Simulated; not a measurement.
# P: freezing in a mode

Aim: for P, freeze in mode 22 at growing amplitude.

Program: an electronic-structure code. Level of theory: DFT r2SCAN, scalar-relativistic, plane waves, PAW. These are calculated values, not measurements.

### 1 Starting point

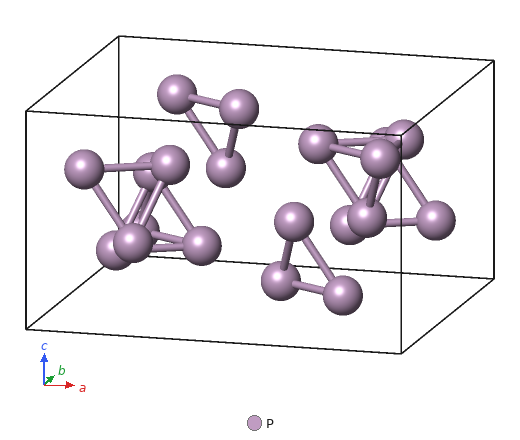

The starting structure, seen slightly off an axis (phosphorus pink). The cell drawn here is the conventional one.

Coordinates:

```cif
data_structure
_symmetry_space_group_name_H-M 'C2/m'
_symmetry_Int_Tables_number 12
_cell_length_a 9.6538
_cell_length_b 8.5807
_cell_length_c 5.5571
_cell_angle_alpha 90.000
_cell_angle_beta 90.150
_cell_angle_gamma 90.000
_cell_volume 460.33
loop_
_atom_site_label
_atom_site_type_symbol
_atom_site_symmetry_multiplicity
_atom_site_Wyckoff_symbol
_atom_site_fract_x
_atom_site_fract_y
_atom_site_fract_z
_atom_site_occupancy
P1 P 4 i 0.84455 0.00000 0.24978 1
P2 P 4 i 0.71471 0.00000 0.57254 1
P3 P 8 j 0.64775 0.12765 0.25076 1
```

It goes back to an entry of the Materials Project, which need not be the stable form.

This cell was relaxed beforehand with the same method: volume 28.77 Å³/atom, gap on the mesh 3.34 eV.

### 2 The reference cell

Reference values: F = -6072.2729 eV; pressure 0.00 GPa; largest force 0.002 eV/Å; gap on the mesh 3.34 eV. It was computed beforehand with the settings of the runs below.

### 3 The scan: freezing in a mode

Mode 22 of the phonon run on this cell, counted from the lowest, is frozen in: each atom moves by x times its row below, so x is the largest displacement.

```
atom      ux      uy      uz
  P1   0.357   0.000   0.390
  P2  -0.357   0.000  -0.390
  P3   0.058   0.000  -0.998
  P4  -0.058   0.000   0.998
  P5  -0.209   0.489   0.301
  P6   0.209   0.489  -0.301
  P7   0.209  -0.489  -0.301
  P8  -0.209  -0.489   0.301
```

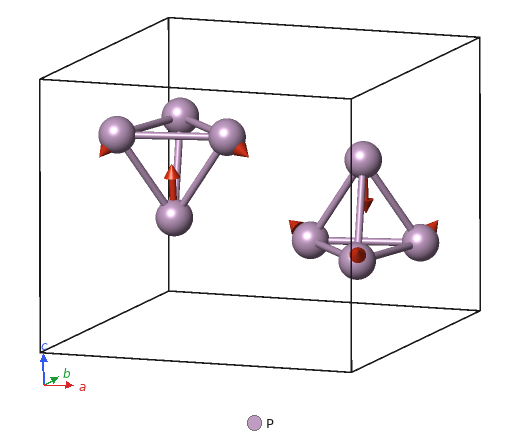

The mode's pattern as arrows, enlarged. Each atom of the cell is drawn once.

### 4 At x = -0.200 Å

input.yaml reads:

```yaml
crystal:
  lattice:
    - [4.8269041647, -4.290370023, 0.0039727382]
    - [4.8269041647, 4.290370023, 0.0039727382]
    - [-0.0191252913, 0.0, 5.5570947015]
  atoms:
    - { symbol: P, position: [0.8371297107, 0.8371297107, 0.2357351772] }
    - { symbol: P, position: [0.1628702893, 0.1628702893, 0.7642648228] }
    - { symbol: P, position: [0.7135820851, 0.7135820851, 0.6084745807] }
    - { symbol: P, position: [0.2864179149, 0.2864179149, 0.3915254193] }
    - { symbol: P, position: [0.5358077657, 0.7683100892, 0.2399293571] }
    - { symbol: P, position: [0.2316899108, 0.4641922343, 0.7600706429] }
    - { symbol: P, position: [0.4641922343, 0.2316899108, 0.7600706429] }
    - { symbol: P, position: [0.7683100892, 0.5358077657, 0.2399293571] }
basis:
  ecutwfc: 500
kpoints:
  mp_grid: { grid: [4, 4, 4] }
hamiltonian:
  xc: r2scan
scf:
  occupations: { method: gaussian, width: 0.05 }
output:
  forces: true
  stress: true
  eigenvalues: true
```

The run is started by

```console
$ dft run input.yaml --threads 2 --pin off --max-ram 5120MiB --backend cpu --events-out ev --progress --plain --runs-dir out
```

Standard output, cut to the lines that bear on the results:

```text
Warning: RAYON_NUM_THREADS=2 ignored (pool sized by the plan → 2); use --threads N
[...]
Pseudopotentials: kind: paw
Pseudopotential: P, paw, valence charge 5, recommended cutoff 500 eV (meta_gga), P.paw
Functional definition: r2SCAN
[...]
Crystal: 8 atoms, lattice volume = 230.167 Å³
Basis set: ecut = 500 eV, 5843 PW (Γ), exchange–correlation on 192×192×180 points (64 copies of the dense FFT grid, shifted against one another)
Bands: 28, of which v1, the nominal top of the filled ones, is band 20 counted from 1 (19 counted from 0)
Symmetry: 4 space group operations
Space group: C2/m (ITA 12), of the structure as read, at distance tolerance 6.1e-5 Å
k-points: 24 of 64
[...]
SCF iter   1: F=—  HF=-6070.017880 eV  |F-HF|=—  |Δ(HF+E_count)|=         —  Δρ=7.52e-3  dr2=1.67e-1  dr2_τ=1.76e-1  ethr=1.77e-3  ⟨swp⟩=9.6  Hψ=4360  notcnv=0
[...]
SCF iter   8: F=-6070.043809 eV  HF=-6070.043809 eV  |F-HF|=9.98e-9  |Δ(HF+E_count)|=   8.07e-8  Δρ=1.89e-6  dr2=2.02e-8  dr2_τ=6.20e-10  ethr=2.50e-10  ⟨swp⟩=11.9  Hψ=3576  notcnv=0
[...]
SCF converged after 8 iterations
Free energy (F): -6070.043809 eV
[...]
E sigma→0 (E₀):  -6070.043809 eV
Fermi energy:    2.635596 eV
[...]
--- Forces (eV/Å), atoms counted from 1 ---
  atom   1  P      3.47565772     0.00000000     1.38422581
  atom   2  P     -3.47565772    -0.00000000    -1.38422581
  atom   3  P      0.13801815    -0.00000000    -3.86793934
  atom   4  P     -0.13801815     0.00000000     3.86793934
  atom   5  P     -1.80520546     4.40349692     1.22629488
  atom   6  P      1.80520546     4.40349692    -1.22629488
  atom   7  P      1.80520546    -4.40349692    -1.22629488
  atom   8  P     -1.80520546    -4.40349692     1.22629488
[...]
--- Stress (GPa, compression-positive) ---
        8.823226      -0.000000       0.266434
       -0.000000      12.351695      -0.000000
        0.266434      -0.000000     -11.197084
  P = ⅓ Tr σ = 3.3259 GPa (33.259 kbar)
--- Band table (eV; the first three rows and the last of 24) ---
  k-point 0: bands = ["-14.1153", "-13.9537", "-7.0333", "-6.9934", "-6.4085", "-6.2708", "-6.0863", "-5.8006", "-3.0756", "-2.3122", "-1.2224", "-0.5930", "-0.3807", "-0.2081", "0.6028", "0.6346", "0.9419", "0.9469", "1.1132", "1.1248", "4.3841", "4.4959", "4.6105", "4.6284", "6.2537", [...]
[...]
```

Run time: 9.2 s. Hardware: 2 threads of AMD EPYC 7R32 (Zen 2), shared host; peak memory 0.99 GiB.

### 5 Point x = 0.150 Å

input.yaml reads:

```yaml
crystal:
  lattice:
    - [4.8269041647, -4.290370023, 0.0039727382]
    - [4.8269041647, 4.290370023, 0.0039727382]
    - [-0.0191252913, 0.0, 5.5570947015]
  atoms:
    - { symbol: P, position: [0.8501225029, 0.8501225029, 0.2603094417] }
    - { symbol: P, position: [0.1498774971, 0.1498774971, 0.7396905583] }
    - { symbol: P, position: [0.7155592918, 0.7155592918, 0.5455951258] }
    - { symbol: P, position: [0.2844407082, 0.2844407082, 0.4544048742] }
    - { symbol: P, position: [0.5083289936, 0.7807245955, 0.2588752123] }
    - { symbol: P, position: [0.2192754045, 0.4916710064, 0.7411247877] }
    - { symbol: P, position: [0.4916710064, 0.2192754045, 0.7411247877] }
    - { symbol: P, position: [0.7807245955, 0.5083289936, 0.2588752123] }
basis:
  ecutwfc: 500
kpoints:
  mp_grid: { grid: [4, 4, 4] }
hamiltonian:
  xc: r2scan
scf:
  occupations: { method: gaussian, width: 0.05 }
output:
  forces: true
  stress: true
  eigenvalues: true
```

The run is started by

```console
$ dft run input.yaml --threads 2 --pin off --max-ram 5120MiB --backend cpu --events-out ev --progress --plain --runs-dir out
```

Standard output, cut to the lines that bear on the results:

```text
Warning: RAYON_NUM_THREADS=2 ignored (pool sized by the plan → 2); use --threads N
[...]
Pseudopotentials: kind: paw
Pseudopotential: P, paw, valence charge 5, recommended cutoff 500 eV (meta_gga), P.paw
Functional definition: r2SCAN
[...]
Crystal: 8 atoms, lattice volume = 230.167 Å³
Basis set: ecut = 500 eV, 5843 PW (Γ), exchange–correlation on 192×192×180 points (64 copies of the dense FFT grid, shifted against one another)
Bands: 28, of which v1, the nominal top of the filled ones, is band 20 counted from 1 (19 counted from 0)
Symmetry: 4 space group operations
Space group: C2/m (ITA 12), of the structure as read, at distance tolerance 6.1e-5 Å
k-points: 24 of 64
[...]
SCF iter   1: F=—  HF=-6071.098287 eV  |F-HF|=—  |Δ(HF+E_count)|=         —  Δρ=7.78e-3  dr2=2.57e-1  dr2_τ=1.60e-1  ethr=1.77e-3  ⟨swp⟩=8.8  Hψ=4298  notcnv=0
[...]
SCF iter   8: F=-6071.105349 eV  HF=-6071.105349 eV  |F-HF|=5.52e-9  |Δ(HF+E_count)|=   3.99e-8  Δρ=2.12e-6  dr2=1.74e-8  dr2_τ=5.14e-10  ethr=2.50e-10  ⟨swp⟩=11.2  Hψ=3635  notcnv=0
[...]
SCF converged after 8 iterations
Free energy (F): -6071.105349 eV
[...]
E sigma→0 (E₀):  -6071.105349 eV
Fermi energy:    2.807444 eV
[...]
--- Forces (eV/Å), atoms counted from 1 ---
  atom   1  P     -0.48801246    -0.00000000    -1.93787298
  atom   2  P      0.48801246     0.00000000     1.93787298
  atom   3  P     -0.42601786     0.00000000     4.64478939
  atom   4  P      0.42601786    -0.00000000    -4.64478939
  atom   5  P      0.46752205    -1.10401323    -1.34012926
  atom   6  P     -0.46752205    -1.10401323     1.34012926
  atom   7  P     -0.46752205     1.10401323     1.34012926
  atom   8  P      0.46752205     1.10401323    -1.34012926
[...]
--- Stress (GPa, compression-positive) ---
       -1.862042      -0.000000      -0.948044
       -0.000000      -3.743644       0.000000
       -0.948044       0.000000      10.426714
  P = ⅓ Tr σ = 1.6070 GPa (16.070 kbar)
--- Band table (eV; the first three rows and the last of 24) ---
[... band rows left out ...]
[...]
```

Run time: 9.2 s. Hardware: 2 threads of AMD EPYC 7R32 (Zen 2), shared host; peak memory 0.99 GiB.

### 6 Point x = -0.100 Å

input.yaml reads:

```yaml
crystal:
  lattice:
    - [4.8269041647, -4.290370023, 0.0039727382]
    - [4.8269041647, 4.290370023, 0.0039727382]
    - [-0.0191252913, 0.0, 5.5570947015]
  atoms:
    - { symbol: P, position: [0.840841937, 0.840841937, 0.2427563957] }
    - { symbol: P, position: [0.159158063, 0.159158063, 0.7572436043] }
    - { symbol: P, position: [0.7141470013, 0.7141470013, 0.5905090221] }
    - { symbol: P, position: [0.2858529987, 0.2858529987, 0.4094909779] }
    - { symbol: P, position: [0.5279566879, 0.771857091, 0.2453424586] }
    - { symbol: P, position: [0.228142909, 0.4720433121, 0.7546575414] }
    - { symbol: P, position: [0.4720433121, 0.228142909, 0.7546575414] }
    - { symbol: P, position: [0.771857091, 0.5279566879, 0.2453424586] }
basis:
  ecutwfc: 500
kpoints:
  mp_grid: { grid: [4, 4, 4] }
hamiltonian:
  xc: r2scan
scf:
  occupations: { method: gaussian, width: 0.05 }
output:
  forces: true
  stress: true
  eigenvalues: true
  write_density: true
  write_potential: true
  elf: true
  volumetric_format: npy
```

The run is started by

```console
$ dft run input.yaml --threads 2 --pin off --max-ram 5120MiB --backend cpu --events-out ev --progress --plain --runs-dir out
```

Standard output, cut to the lines that bear on the results:

```text
[...]
SCF converged after 8 iterations
Free energy (F): -6071.729215 eV
[...]
E sigma→0 (E₀):  -6071.729215 eV
Fermi energy:    2.876376 eV
[...]
--- Forces (eV/Å), atoms counted from 1 ---
  atom   1  P      1.33777461     0.00000000     0.85740130
  atom   2  P     -1.33777461    -0.00000000    -0.85740130
  atom   3  P      0.09944021    -0.00000000    -2.28596522
  atom   4  P     -0.09944021     0.00000000     2.28596522
  atom   5  P     -0.72019148     1.71066955     0.70579774
  atom   6  P      0.72019148     1.71066955    -0.70579774
  atom   7  P      0.72019148    -1.71066955    -0.70579774
  atom   8  P     -0.72019148    -1.71066955     0.70579774
[...]
--- Stress (GPa, compression-positive) ---
        3.555739      -0.000000       0.235555
       -0.000000       5.051227      -0.000000
        0.235556      -0.000000      -6.197797
  P = ⅓ Tr σ = 0.8031 GPa (8.031 kbar)
--- Band table (eV; the first three rows and the last of 24) ---
  k-point 0: bands = ["-13.8375", "-13.6477", "-6.7026", "-6.6986", "-6.4324", "-6.4093", "-6.0913", "-5.9599", "-2.8150", "-1.6814", "-0.9043", "-0.5332", "-0.4914", "-0.2961", "0.3688", "0.6961", "0.8433", "0.8809", "0.8881", "0.9205", "4.5288", "4.9245", "4.9443", "5.0021", "6.3692", [...]
[...]
```

Wall time 12 s (2 threads of AMD EPYC 7R32 (Zen 2), shared host); peak memory 0.98 GiB.

Axes a, b and c in the maps are those of this run's conventional cell (a, b, c = 9.654, 8.581, 5.557 Å).

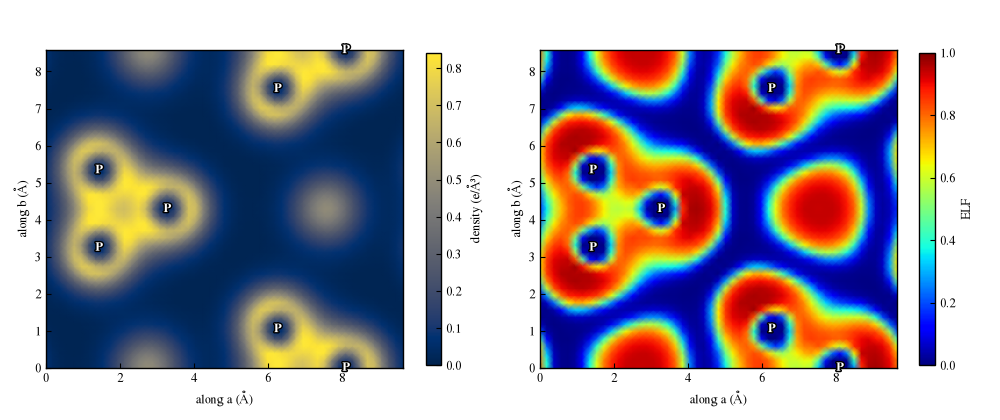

Density (left) and ELF (right) in a lattice plane of the grid's cell (edges 9.65 and 8.58 Å, at 0.243 of the third edge), which holds P. Only atoms in the plane are labelled. Both are smooth fields of the valence electrons: close to the nuclei they are not physical.

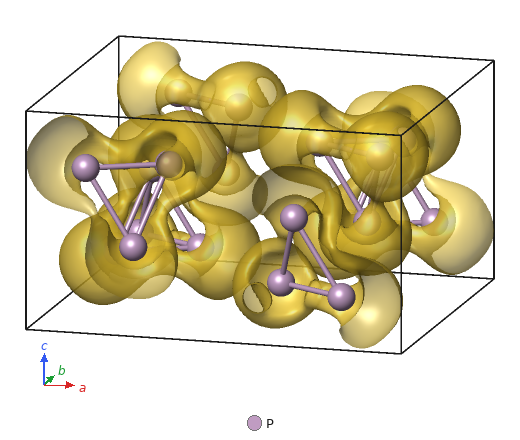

Surface of ELF = 0.80, drawn in one cell.

Outside the cores ELF peaks at 0.97 beside P, off the lines to its neighbours, 0.7 Å from P; 0.86 on the P–P line, 0.9 Å from P.

### 7 x = 0.050 Å

input.yaml reads:

```yaml
crystal:
  lattice:
    - [4.8269041647, -4.290370023, 0.0039727382]
    - [4.8269041647, 4.290370023, 0.0039727382]
    - [-0.0191252913, 0.0, 5.5570947015]
  atoms:
    - { symbol: P, position: [0.8464102766, 0.8464102766, 0.2532882233] }
    - { symbol: P, position: [0.1535897234, 0.1535897234, 0.7467117767] }
    - { symbol: P, position: [0.7149943756, 0.7149943756, 0.5635606843] }
    - { symbol: P, position: [0.2850056244, 0.2850056244, 0.4364393157] }
    - { symbol: P, position: [0.5161800713, 0.7771775937, 0.2534621108] }
    - { symbol: P, position: [0.2228224063, 0.4838199287, 0.7465378892] }
    - { symbol: P, position: [0.4838199287, 0.2228224063, 0.7465378892] }
    - { symbol: P, position: [0.7771775937, 0.5161800713, 0.2534621108] }
basis:
  ecutwfc: 500
kpoints:
  mp_grid: { grid: [4, 4, 4] }
hamiltonian:
  xc: r2scan
scf:
  occupations: { method: gaussian, width: 0.05 }
output:
  forces: true
  stress: true
  eigenvalues: true
```

The run is started by

```console
$ dft run input.yaml --threads 2 --pin off --max-ram 5120MiB --backend cpu --events-out ev --progress --plain --runs-dir out
```

Standard output, cut to the lines that bear on the results:

```text
[...]
SCF converged after 8 iterations
Free energy (F): -6072.140733 eV
[...]
E sigma→0 (E₀):  -6072.140733 eV
Fermi energy:    2.951027 eV
[...]
--- Forces (eV/Å), atoms counted from 1 ---
  atom   1  P     -0.36768386    -0.00000000    -0.55719367
  atom   2  P      0.36768386     0.00000000     0.55719367
  atom   3  P     -0.09619387     0.00000000     1.39591177
  atom   4  P      0.09619387    -0.00000000    -1.39591177
  atom   5  P      0.23363087    -0.54760991    -0.41533070
  atom   6  P     -0.23363087    -0.54760991     0.41533070
  atom   7  P     -0.23363087     0.54760991     0.41533070
  atom   8  P      0.23363087     0.54760991    -0.41533070
[...]
--- Stress (GPa, compression-positive) ---
       -1.099357      -0.000000      -0.222615
       -0.000000      -1.745664       0.000000
       -0.222615       0.000000       3.391864
  P = ⅓ Tr σ = 0.1823 GPa (1.823 kbar)
--- Band table (eV; the first three rows and the last of 24) ---
  k-point 0: bands = ["-13.7729", "-13.5563", "-6.8087", "-6.6695", "-6.3650", "-6.3407", "-6.0451", "-6.0091", "-2.7002", "-0.8913", "-0.8012", "-0.6405", "-0.4267", "-0.1651", "-0.0695", "0.4414", "0.6647", "0.7297", "0.9070", "0.9283", "4.6143", "5.0981", "5.5173", "5.5179", "6.2678", [...]
[...]
```

Wall time 9.4 s (2 threads of AMD EPYC 7R32 (Zen 2), shared host); peak memory 0.98 GiB.

### 8 x = 0.200 Å

input.yaml reads:

```yaml
crystal:
  lattice:
    - [4.8269041647, -4.290370023, 0.0039727382]
    - [4.8269041647, 4.290370023, 0.0039727382]
    - [-0.0191252913, 0.0, 5.5570947015]
  atoms:
    - { symbol: P, position: [0.8519786161, 0.8519786161, 0.263820051] }
    - { symbol: P, position: [0.1480213839, 0.1480213839, 0.736179949] }
    - { symbol: P, position: [0.7158417499, 0.7158417499, 0.5366123465] }
    - { symbol: P, position: [0.2841582501, 0.2841582501, 0.4633876535] }
    - { symbol: P, position: [0.5044034547, 0.7824980964, 0.2615817631] }
    - { symbol: P, position: [0.2175019036, 0.4955965453, 0.7384182369] }
    - { symbol: P, position: [0.4955965453, 0.2175019036, 0.7384182369] }
    - { symbol: P, position: [0.7824980964, 0.5044034547, 0.2615817631] }
basis:
  ecutwfc: 500
kpoints:
  mp_grid: { grid: [4, 4, 4] }
hamiltonian:
  xc: r2scan
scf:
  occupations: { method: gaussian, width: 0.05 }
output:
  forces: true
  stress: true
  eigenvalues: true
  write_density: true
  write_potential: true
  elf: true
  volumetric_format: npy
```

The run is started by

```console
$ dft run input.yaml --threads 2 --pin off --max-ram 5120MiB --backend cpu --events-out ev --progress --plain --runs-dir out
```

Standard output, cut to the lines that bear on the results:

```text
[...]
SCF converged after 8 iterations
Free energy (F): -6070.217407 eV
[...]
E sigma→0 (E₀):  -6070.217407 eV
Fermi energy:    2.805631 eV
[...]
--- Forces (eV/Å), atoms counted from 1 ---
  atom   1  P     -0.22541458    -0.00000000    -2.75621696
  atom   2  P      0.22541458     0.00000000     2.75621696
  atom   3  P     -0.68875211     0.00000000     6.46493041
  atom   4  P      0.68875211    -0.00000000    -6.46493041
  atom   5  P      0.47405453    -1.14171545    -1.83563919
  atom   6  P     -0.47405453    -1.14171545     1.83563919
  atom   7  P     -0.47405453     1.14171545     1.83563919
  atom   8  P      0.47405453     1.14171545    -1.83563919
[...]
--- Stress (GPa, compression-positive) ---
       -1.472388      -0.000000      -1.476927
       -0.000000      -4.025255       0.000000
       -1.476927       0.000000      13.902057
  P = ⅓ Tr σ = 2.8015 GPa (28.015 kbar)
--- Band table (eV; the first three rows and the last of 24) ---
  k-point 0: bands = ["-13.9708", "-13.7441", "-7.3053", "-7.0859", "-6.8497", "-6.7757", "-5.4010", "-5.3258", "-2.8186", "-1.2602", "-0.8812", "-0.8534", "-0.4975", "-0.0549", "0.4686", "0.4883", "0.5644", "0.6452", "0.9338", "1.0205", "4.4930", "4.7267", "5.3753", "5.8305", "5.8309", [...]
[...]
```

It took 12 s on 2 threads of AMD EPYC 7R32 (Zen 2), shared host; peak memory 0.98 GiB.

The maps below are laid out on this run's own conventional cell (a, b, c = 9.654, 8.581, 5.557 Å).

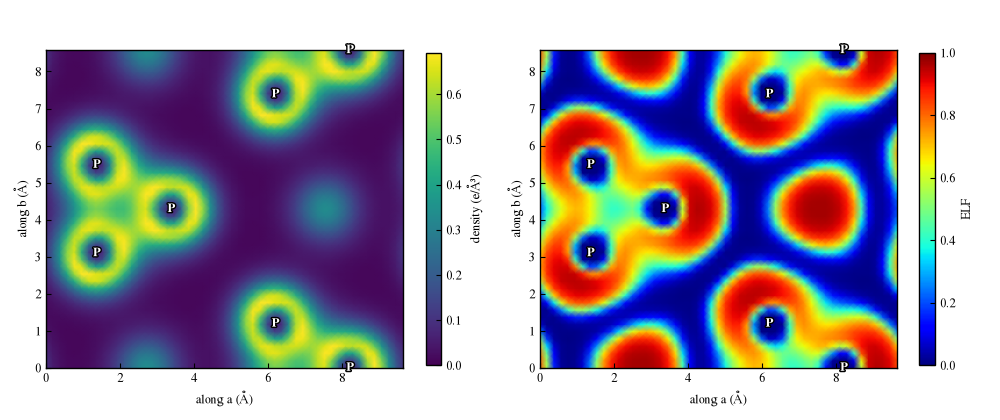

Density (left) and ELF (right) in a lattice plane of the grid's cell (edges 9.65 and 8.58 Å, at 0.262 of the third edge), which holds P. Only atoms in the plane are labelled. Both are smooth fields of the valence electrons: close to the nuclei they are not physical.

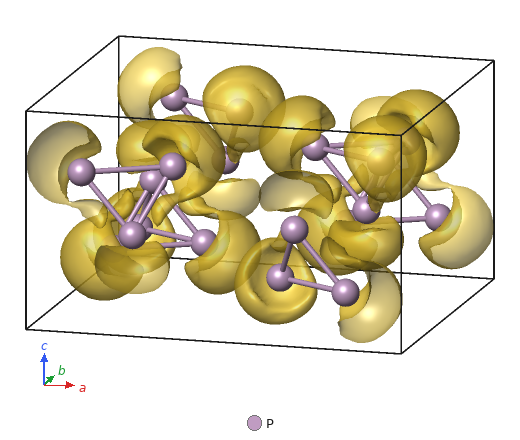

Surface of ELF = 0.85, drawn in one cell.

The highest ELF values outside the cores: 0.99 beside P, off the lines to its neighbours, 1.0 Å from P.

### 9 Point x = -0.150 Å

input.yaml reads:

```yaml
crystal:
  lattice:
    - [4.8269041647, -4.290370023, 0.0039727382]
    - [4.8269041647, 4.290370023, 0.0039727382]
    - [-0.0191252913, 0.0, 5.5570947015]
  atoms:
    - { symbol: P, position: [0.8389858239, 0.8389858239, 0.2392457865] }
    - { symbol: P, position: [0.1610141761, 0.1610141761, 0.7607542135] }
    - { symbol: P, position: [0.7138645432, 0.7138645432, 0.5994918014] }
    - { symbol: P, position: [0.2861354568, 0.2861354568, 0.4005081986] }
    - { symbol: P, position: [0.5318822268, 0.7700835901, 0.2426359079] }
    - { symbol: P, position: [0.2299164099, 0.4681177732, 0.7573640921] }
    - { symbol: P, position: [0.4681177732, 0.2299164099, 0.7573640921] }
    - { symbol: P, position: [0.7700835901, 0.5318822268, 0.2426359079] }
basis:
  ecutwfc: 500
kpoints:
  mp_grid: { grid: [4, 4, 4] }
hamiltonian:
  xc: r2scan
scf:
  occupations: { method: gaussian, width: 0.05 }
output:
  forces: true
  stress: true
  eigenvalues: true
```

The run is started by

```console
$ dft run input.yaml --threads 2 --pin off --max-ram 5120MiB --backend cpu --events-out ev --progress --plain --runs-dir out
```

Standard output, cut to the lines that bear on the results:

```text
[...]
SCF converged after 8 iterations
Free energy (F): -6071.035127 eV
[...]
E sigma→0 (E₀):  -6071.035127 eV
Fermi energy:    2.772269 eV
[...]
--- Forces (eV/Å), atoms counted from 1 ---
  atom   1  P      2.30466158     0.00000000     1.16095733
  atom   2  P     -2.30466158    -0.00000000    -1.16095733
  atom   3  P      0.12360178    -0.00000000    -3.16663817
  atom   4  P     -0.12360178     0.00000000     3.16663817
  atom   5  P     -1.21451629     2.92053408     0.99067063
  atom   6  P      1.21451629     2.92053408    -0.99067063
  atom   7  P      1.21451629    -2.92053408    -0.99067063
  atom   8  P     -1.21451629    -2.92053408     0.99067063
[...]
--- Stress (GPa, compression-positive) ---
        5.978390      -0.000000       0.272067
       -0.000000       8.405269      -0.000000
        0.272067      -0.000000      -8.874646
  P = ⅓ Tr σ = 1.8363 GPa (18.363 kbar)
--- Band table (eV; the first three rows and the last of 24) ---
  k-point 0: bands = ["-13.9499", "-13.7734", "-6.8763", "-6.8579", "-6.3991", "-6.3421", "-6.0754", "-5.8701", "-2.9253", "-1.9934", "-1.0693", "-0.5563", "-0.4281", "-0.2499", "0.5083", "0.6552", "0.8916", "0.9247", "0.9948", "0.9974", "4.4632", "4.7221", "4.7859", "4.8091", "6.3181", [...]
[...]
```

Run time: 9.5 s. Hardware: 2 threads of AMD EPYC 7R32 (Zen 2), shared host; peak memory 0.98 GiB.

(Continued in part 2 of 2.)
